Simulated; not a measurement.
**HfO2 (Fm-3m): relaxing the cell for a phonon run**

Task: relax HfO2 (Fm-3m) tightly.

Method: DFT PBEsol, scalar-relativistic, plane waves, PAW; PAW set soft_1.

**1. Set-up**

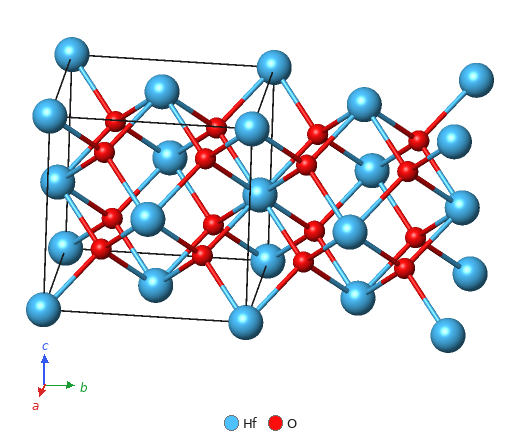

The starting structure, seen slightly off an axis (hafnium blue, oxygen red). 1×2×1 cells are drawn. This picture shows the conventional cell, with its axes. Some periodic images of atoms are drawn too.

**2. A coarse first look**

A quick single point on a coarse mesh tells whether the cell has a gap and how far it is from rest, which sets the k mesh and smearing that follow.

Input file input.yaml:

```yaml
crystal:
  lattice:
    - [0.0, 2.5575, 2.5575]
    - [2.5575, 0.0, 2.5575]
    - [2.5575, 2.5575, 0.0]
  atoms:
    - { symbol: Hf, position: [0.0, 0.0, 0.0] }
    - { symbol: O, position: [0.25, 0.25, 0.25] }
    - { symbol: O, position: [0.75, 0.75, 0.75] }
kpoints:
  mp_grid: { grid: [6, 6, 6] }
hamiltonian:
  xc: pbesol
  pseudopotentials: { kind: paw, paw: { folder: soft_1 }, xc_functional: pbe }
scf:
  occupations: { method: gaussian, width: 0.1 }
output:
  forces: true
  stress: true
  eigenvalues: true
```

On the command line:

```bash
> dft run input.yaml --threads 4 --pin off --max-ram 16384MiB --backend cpu --events-out ev --progress --plain --runs-dir out
```

Numbers of over 12 decimals in the logs are rounded to 6 here.

The program printed:

```text
Engine: dft, x86_64-unknown-linux-gnu
Pseudopotentials: kind: paw
Pseudopotential: Hf, paw, valence charge 26, recommended cutoff 420 eV (normal), soft_1/Hf.paw
Pseudopotential: O, paw, valence charge 6, recommended cutoff 420 eV (normal), soft_1/O.paw
Functional definition: PBEsol
  exchange = pbesol_x
  correlation = pbesol_c
Crystal: 3 atoms, lattice volume = 33.456 Å³
[...]
--- Band table (eV; the first three rows and the last of 16) ---
  k-point 0: bands = [... 15 lower, 8.8868, 13.5598, 13.5598, 13.5598, 17.8960, 17.8960, 19.5616, 24.2677]
  k-point 1: bands = [... 15 lower, 9.5880, 12.7962, 13.1038, 13.1038, 18.3344, 18.3344, 20.5250, 23.2436]
  k-point 2: bands = [... 15 lower, 10.8875, 11.6069, 12.5036, 12.5036, 18.6830, 18.6830, 20.7476, 23.3510]
  k-point 15: bands = [... 15 lower, 11.1516, 12.0973, 12.7186, 14.0249, 18.4370, 19.3181, 20.7119, 21.3881]
[key lines of the parts left out:]
SCF converged after 8 iterations
Free energy (F): -16725.806100 eV
Fermi energy:    15.969269 eV
P = ⅓ Tr σ = -10.0902 GPa (-100.902 kbar)
```

Elapsed: 0.38 s, on 4 threads of Intel Xeon 6975P-C (Granite Rapids), shared host; peak memory 0.34 GiB.

A gap read on the k-mesh alone can miss the band edges.

Numbers from this step:

```yaml
pressure: -10.09 GPa
gap_on_the_k_mesh: 3.591 eV
volume_per_atom: 11.15 Å³
direct_gap_on_mesh: 3.591 eV
```

The coarse mesh shows a gap of 3.59 eV and a pressure of -10.1 GPa.

**3. Coarse relaxation**

A rough relaxation comes first, because large forces or stress need no tight tolerances yet.

input.yaml: that of step 2 with these lines changed.

```diff
@@ -20 +20,6 @@
   eigenvalues: true
+relax:
+  adjacent_minimum: "off"
+  f_tol: 0.05
+  max_steps: 80
+  cell: { stress_tol: 0.5 }
```

The program printed:

```text
[...]
Crystal: 3 atoms, lattice volume = 33.456 Å³
Basis set: ecut = 420 eV, 645 PW (Γ), exchange–correlation on 50×50×50 points (8 copies of the dense FFT grid, shifted against one another)
Bands: 23, of which v1, the nominal top of the filled ones, is band 19 counted from 1 (18 counted from 0)
Symmetry: 48 space group operations
[...]
k-points: 16 of 216
[...]
F+E_penalty+E_count = -16725.85042707 eV   max|allowed force component| = 8.963e-18 eV/Å   (the final SCF, on the basis selected at the relaxed cell)
  cell:  # Å, volume = 32.1403 Å³
    - [0, 2.523520, 2.523520]
    - [2.523520, 0, 2.523520]
    - [2.523520, 2.523520, 0]
  atoms:
    - { symbol: Hf, position: [0, 0, 0] }
    - { symbol: O, position: [0.25, 0.25, 0.25] }
    - { symbol: O, position: [0.750000, 0.750000, 0.750000] }
[key lines of the parts left out:]
SCF converged after 5 iterations
Free energy (F): -16725.850427 eV
Fermi energy:    16.781225 eV
P = ⅓ Tr σ = -0.3897 GPa (-3.897 kbar)
```

Run time: 1 s. Hardware: 4 threads; peak memory 0.36 GiB; 2.6 s of CPU time.

Relaxation path:

```
step  energy less that of the first step (eV)  largest force component (eV/Å)  pressure (GPa)  volume (Å³)
   1                                   0.0000                          0.0000          -10.09        33.46
   2                                  -0.0473                          0.0000            2.67        31.81
   3                                  -0.0485                          0.0000           -0.17        32.14
  4*                                  -0.0443                          0.0000           -0.39        32.14
```

Relaxation steps marked * repeat the geometry before them on a plane-wave basis chosen anew for their cell, so energy and pressure can jump there.

The run keeps the 48 symmetry operations that it works with, so distortions that break them were not tested.

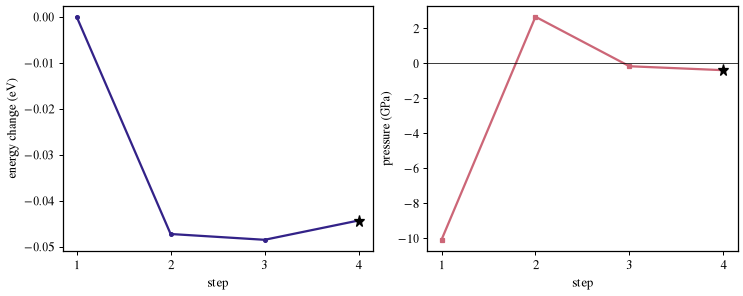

Energy and pressure along the relaxation. Stars mark steps on a basis chosen anew.

```
conventional cell, symmetrised  before  after  change
                         a (Å)   5.115  5.047  -1.3 %
                         b (Å)   5.115  5.047  -1.3 %
                         c (Å)   5.115  5.047  -1.3 %
              volume (Å³/atom)   11.15  10.71  -3.9 %
```

The relaxed structure:

```cif
data_structure
_symmetry_space_group_name_H-M 'P 1'
_symmetry_Int_Tables_number 1
_cell_length_a 3.5688
_cell_length_b 3.5688
_cell_length_c 3.5688
_cell_angle_alpha 60.000
_cell_angle_beta 60.000
_cell_angle_gamma 60.000
_cell_volume 32.14
loop_
_atom_site_label
_atom_site_type_symbol
_atom_site_fract_x
_atom_site_fract_y
_atom_site_fract_z
_atom_site_occupancy
Hf1 Hf 0.00000 0.00000 0.00000 1
O2 O 0.25000 0.25000 0.25000 1
O3 O 0.75000 0.75000 0.75000 1
```

Numbers from this step:

```
pressure           : -0.3897 GPa
gap on the k-mesh  : 3.684 eV
volume per atom    : 10.71 Å³
direct gap on mesh : 3.684 eV
```

In this step the volume went from 11.15 to 10.71 Å³/atom.

**4. Relaxation**

Harmonic phonons are second derivatives at a point where the forces vanish, and they are wanted at zero stress, so atoms and cell are relaxed first.

Input file input.yaml:

```yaml
crystal:
  lattice:
    - [0.0, 2.523519732, 2.523519732]
    - [2.523519732, 0.0, 2.523519732]
    - [2.523519732, 2.523519732, 0.0]
  atoms:
    - { symbol: Hf, position: [0.0, 0.0, 0.0] }
    - { symbol: O, position: [0.25, 0.25, 0.25] }
    - { symbol: O, position: [0.75, 0.75, 0.75] }
kpoints:
  mp_grid: { grid: [8, 8, 8] }
hamiltonian:
  xc: pbesol
  pseudopotentials: { kind: paw, paw: { folder: soft_1 }, xc_functional: pbe }
scf:
  occupations: { method: gaussian, width: 0.02 }
output:
  forces: true
  stress: true
  eigenvalues: true
  write_density: true
  write_potential: true
  elf: true
  volumetric_format: npy
relax:
  adjacent_minimum: "off"
  f_tol: 0.005
  max_steps: 80
  cell: { stress_tol: 0.05 }
```

The program printed:

```text
[...]
Crystal: 3 atoms, lattice volume = 32.140 Å³
Basis set: ecut = 420 eV, 609 PW (Γ), exchange–correlation on 48×48×48 points (8 copies of the dense FFT grid, shifted against one another)
Bands: 23, of which v1, the nominal top of the filled ones, is band 19 counted from 1 (18 counted from 0)
Symmetry: 48 space group operations
[...]
k-points: 29 of 512
[...]
SCF iter   1: F=—  HF=-16726.434429 eV  |F-HF|=—  |Δ(HF+E_count)|=         —  Δρ=9.04e-2  dr2=1.92e0  ethr=3.10e-3  ⟨swp⟩=5.0  Hψ=2548  notcnv=0
[...]
SCF iter   8: F=-16725.850596 eV  HF=-16725.850596 eV  |F-HF|=5.29e-9  |Δ(HF+E_count)|=   3.94e-8  Δρ=4.67e-6  dr2=3.61e-9  ethr=1.34e-10  ⟨swp⟩=5.9  Hψ=4471  notcnv=0
SCF 1 converged in 8 iterations: F = -16725.850596 eV  dr2 = 3.61e-9
[...]
relax step   1: F+E_penalty+E_count = -16725.85059575 eV  Δ(F+E_penalty+E_count) = +0.000e0 eV  max|allowed force component| = 2.698e-18 eV/Å  Δτ_max = 0.0000 Å  P = -0.395 GPa  Ω = 32.140 Å³  (8 SCF iters, dr2 threshold 1.00e-7 eV, accepted)
Crystal: 3 atoms, lattice volume = 32.085 Å³
[...]
SCF iter   4: F=-16725.850870 eV  HF=-16725.850870 eV  |F-HF|=1.59e-8  |Δ(HF+E_count)|=   1.35e-7  Δρ=1.21e-5  dr2=2.42e-8  ethr=7.89e-10  ⟨swp⟩=10.2  Hψ=5319  notcnv=0
SCF 2 converged in 4 iterations: F = -16725.850870 eV  dr2 = 2.42e-8
relax step   2: F+E_penalty+E_count = -16725.85086995 eV  Δ(F+E_penalty+E_count) = -2.742e-4 eV  max|allowed force component| = 1.870e-17 eV/Å  Δτ_max = 0.0000 Å  P = +0.069 GPa  Ω = 32.085 Å³  energy of the carried Pulay correction = +2.181e-4 eV  (4 SCF iters, dr2 threshold 3.00e-7 eV, accepted)
Crystal: 3 atoms, lattice volume = 32.094 Å³
[...]
SCF iter   4: F=-16725.850839 eV  HF=-16725.850839 eV  |F-HF|=1.78e-10  |Δ(HF+E_count)|=   4.53e-9  Δρ=1.08e-6  dr2=2.75e-10  ethr=3.15e-11  ⟨swp⟩=7.3  Hψ=3874  notcnv=0
SCF 3 converged in 4 iterations: F = -16725.850839 eV  dr2 = 2.75e-10
relax step   3: F+E_penalty+E_count = -16725.85083921 eV  Δ(F+E_penalty+E_count) = +3.074e-5 eV  max|allowed force component| = 2.217e-17 eV/Å  Δτ_max = 0.0000 Å  P = -0.001 GPa  Ω = 32.094 Å³  energy of the carried Pulay correction = +1.856e-4 eV  (4 SCF iters, dr2 threshold 1.20e-8 eV, accepted)
[...]
SCF iter   4: F=-16725.850651 eV  HF=-16725.850651 eV  |F-HF|=0.00e0  |Δ(HF+E_count)|=  2.22e-10  Δρ=4.91e-7  dr2=2.81e-11  ethr=1.00e-12  ⟨swp⟩=6.0  Hψ=4083  notcnv=0
SCF 4 converged in 4 iterations: F = -16725.850651 eV  dr2 = 2.81e-11
relax step   4: F+E_penalty+E_count = -16725.85065146 eV  Δ(F+E_penalty+E_count) = +1.878e-4 eV  max|allowed force component| = 2.082e-17 eV/Å  Δτ_max = 0.0000 Å  P = -0.011 GPa  Ω = 32.094 Å³  stress off target by 1.14e-2 GPa  SCF on the basis re-selected at this cell (its energy is not comparable with the rows above)  (4 SCF iters)
[...]
SCF converged after 4 iterations
Free energy (F): -16725.850651 eV
[...]
Internal energy: -16725.850651 eV  (E = F + TS)
E sigma→0 (E₀):  -16725.850651 eV
Fermi energy:    16.811191 eV
[...]
--- Stress (GPa, compression-positive) ---
       -0.011386      -0.000000      -0.000000
       -0.000000      -0.011386      -0.000000
       -0.000000      -0.000000      -0.011386
  P = ⅓ Tr σ = -0.0114 GPa (-0.114 kbar)
--- Band table (eV; the first three rows and the last of 29) ---
  k-point 0: bands = [... 15 lower, 9.4153, 14.3334, 14.3334, 14.3334, 18.7749, 18.7749, 20.6733, 25.5690]
  k-point 1: bands = [... 15 lower, 9.8682, 13.8613, 14.0316, 14.0316, 19.0811, 19.0811, 21.2879, 24.8247]
  k-point 2: bands = [... 15 lower, 10.8969, 12.9259, 13.4926, 13.4926, 19.5337, 19.5337, 21.9314, 24.2569]
  k-point 28: bands = [... 15 lower, 12.3095, 12.3095, 13.4781, 14.7527, 19.7363, 20.1000, 22.1272, 22.1272]
--- Relaxed structure (3 steps of the walk, 3 accepted, 1 SCFs on fresh bases) ---
[...]
cell:  # Å, volume = 32.0936 Å³
    - [0, 2.522296, 2.522296]
    - [2.522296, 0, 2.522296]
    - [2.522296, 2.522296, 0]
  atoms:
    - { symbol: Hf, position: [0, 0, 0] }
    - { symbol: O, position: [0.250000, 0.250000, 0.250000] }
    - { symbol: O, position: [0.75, 0.75, 0.75] }
```

Run time: 1.3 s. Hardware: 4 threads; peak memory 0.38 GiB.

Little changed from the start: no atom moved by 0.005 Å and no cell edge by 0.1 %.

Numbers from this step:

```
pressure           : -0.01139 GPa
gap on the k-mesh  : 3.688 eV
volume per atom    : 10.70 Å³
direct gap on mesh : 3.688 eV
```

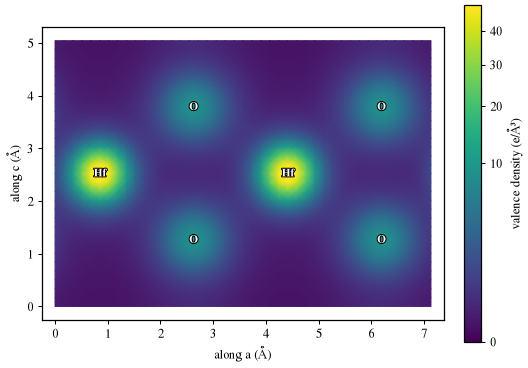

Valence density in the ac plane of a cell with a along [110], b along [-110] and c along [001] of the cube at fractional y = 0.000, with atoms of Hf and O within 0.2 Å of it. It is the smooth field of the valence electrons, not physical close to the nuclei. The map starts off the cell's origin, so that atoms lie inside it. The colour scale is stretched toward low values.

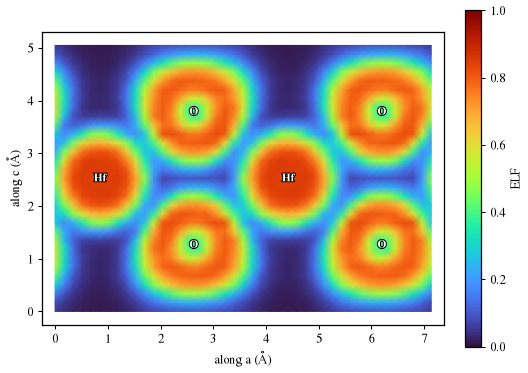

ELF in the ac plane of a cell with a along [110], b along [-110] and c along [001] of the cube at fractional y = 0.000, with atoms of Hf and O within 0.2 Å of it. It is the smooth field of the valence electrons, not physical close to the nuclei. The map starts off the cell's origin, so that atoms lie inside it.

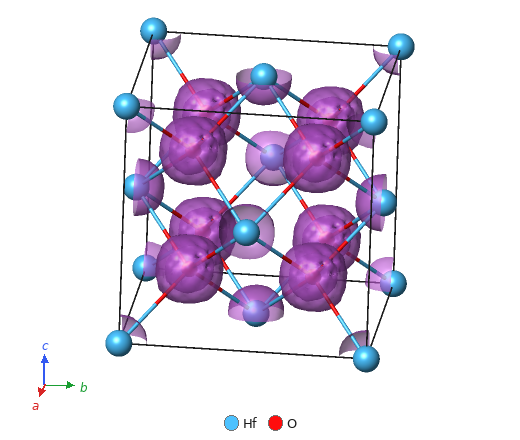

Surface of ELF = 0.78.

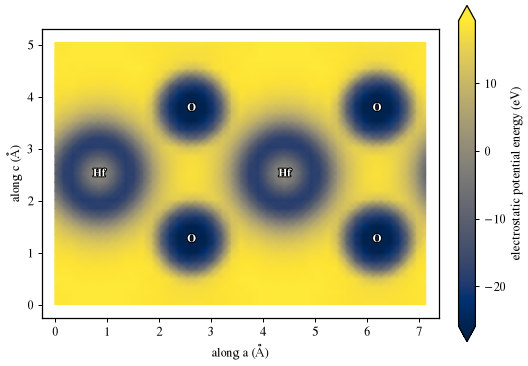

Electrostatic potential energy in the ac plane of a cell with a along [110], b along [-110] and c along [001] of the cube at fractional y = 0.000, with atoms of Hf and O within 0.2 Å of it. With pseudopotentials it is smooth inside the atoms' cores, unlike the true potential. The map starts off the cell's origin, so that atoms lie inside it.

In this step the volume went from 10.71 to 10.70 Å³/atom.

**5. Relaxing to small forces for the phonons**

Phonons need a cell at rest on their own settings, so the relaxation is repeated with tight tolerances on forces and stress on the k mesh and occupations of the first response run.

input.yaml, the sections that differ from step 4:

```yaml
crystal:
  lattice:
    - [0.0, 2.5222960033, 2.5222960033]
    - [2.5222960033, 0.0, 2.5222960033]
    - [2.5222960033, 2.5222960033, 0.0]
  atoms:
    - { symbol: Hf, position: [0.0, 0.0, 0.0] }
    - { symbol: O, position: [0.25, 0.25, 0.25] }
    - { symbol: O, position: [0.75, 0.75, 0.75] }
scf:
  occupations: { method: fixed }
output:
  forces: true
  stress: true
  eigenvalues: true
relax:
  adjacent_minimum: "off"
  f_tol: 0.001
  max_steps: 60
  cell: { stress_tol: 0.01 }
# kpoints, hamiltonian: as in step 4
```

The program printed:

```text
[...]
Crystal: 3 atoms, lattice volume = 32.094 Å³
Basis set: ecut = 420 eV, 609 PW (Γ), exchange–correlation on 48×48×48 points (8 copies of the dense FFT grid, shifted against one another)
Bands: 23, of which v1, the nominal top of the filled ones, is band 19 counted from 1 (18 counted from 0)
Symmetry: 48 space group operations
[...]
k-points: 29 of 512
[...]
k-point 28: bands = [... 15 lower, 12.3103, 12.3103, 13.4790, 14.7536, 19.7374, 20.1012, 22.1286, 22.1286]
--- Relaxed structure (2 steps of the walk, 2 accepted, 1 SCFs on fresh bases) ---
[...]
cell:  # Å, volume = 32.0920 Å³
    - [0, 2.522254, 2.522254]
    - [2.522254, 0, 2.522254]
    - [2.522254, 2.522254, 0.0]
  atoms:
    - { symbol: Hf, position: [0, 0, 0] }
    - { symbol: O, position: [0.25, 0.25, 0.25] }
    - { symbol: O, position: [0.75, 0.75, 0.75] }
[key lines of the parts left out:]
SCF converged after 6 iterations
Free energy (F): -16725.850658 eV
Fermi energy:    14.968270 eV
P = ⅓ Tr σ = 0.0017 GPa (0.017 kbar)
```

Elapsed: 0.93 s, on 4 threads; peak memory 0.38 GiB.

Little changed from the start: no atom moved by 0.005 Å and no cell edge by 0.1 %.

Numbers from this step:

```
pressure : 0.001679 GPa
```

The forces vanish by symmetry and the pressure is 0.002 GPa, within the tolerances set. The cell now holds 10.70 Å³/atom.

**6. What came out**

- space group after relaxation (within 0.01 Å): Fm-3m
- lattice constant a: 5.045 Å
- lattice constant b: 5.045 Å
- lattice constant c: 5.045 Å
- volume per atom: 10.7 Å³
- gap on the k-mesh: 3.69 eV

**Reading.** The forces vanish by symmetry and the pressure is 0.002 GPa, within the tolerances set. The cell now holds 10.70 Å³/atom. The relaxation keeps the symmetry of its start, so it says nothing on stability against lower symmetry. Spin-orbit coupling is left out, which can matter for the heavy elements here. The PAW files were made for PBE and serve the other functionals too.

[Logs are printed without paths, hosts, clocks, repeated set-up lines and the standing remarks that a program may print on its own settings, such as how far it seeks lower states.]

[Hosts, paths, dates, database ids (printed as entryN), source tags and the programs' standing remarks are cut or masked in the printed files.]
